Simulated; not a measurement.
# BAs: band gap under strain

BAs (space group F4̄3m, No. 216), with a = 4.809 Å. The crystal was stretched or squeezed along [110] and left free in the directions perpendicular to that; bands by Quantum ESPRESSO with PBE. The gap is that between the band edges, searched over the whole zone.

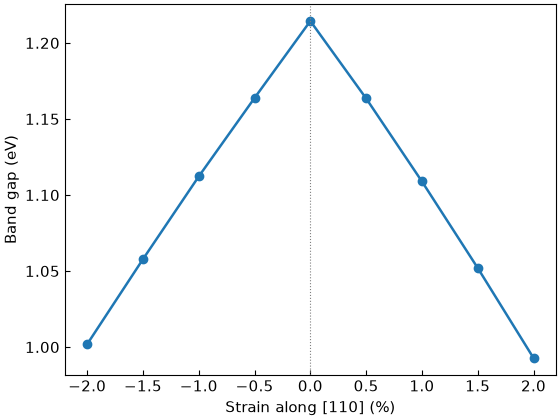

Strain of either sign narrows the gap from its 1.21 eV at rest: compression by 101 meV per percent, stretching by 102 meV per percent, taken from the steps next to rest. Such a kink is the mark of degenerate band edges: strain makes directions of the cubic crystal unequal, the levels or valleys part, and the one that moves into the gap sets it. PBE as a rule gives gaps that are too small; their change with strain is more reliable. Spin–orbit coupling is left out.

Unless a measurement is named, the values are calculated.

Measured cost of this study's runs, whether or not they are used above (Quantum ESPRESSO's pw.x, PBE, BAs, 2 atoms, cutoff 84 Ry), all on 4 MPI ranks of Arm Neoverse V1, shared host:

| run | k-mesh | dense mesh | runs | wall time |
| --- | --- | --- | --- | --- |
| SCF | 6×6×6 | – | 1 | 2.7 s |
| cell relaxation | 8×8×8 | – | 1 | 21 s |
| SCF | 8×8×8 | – | 2 | 5.1 to 5.7 s each |
| relaxation of atoms | 8×8×8 | – | 19 | 13 to 34 s each |
| states at fixed density | 8×8×8 | 8×8×8 | 9 | 9.8 to 10 s each |
| bands at fixed density | – | – | 31 | 2.9 to 20 s each |

Each time is that of one step. Some steps read the files of earlier runs, which need not all be listed here.

[This study's Quantum ESPRESSO runs used version 7.5.]
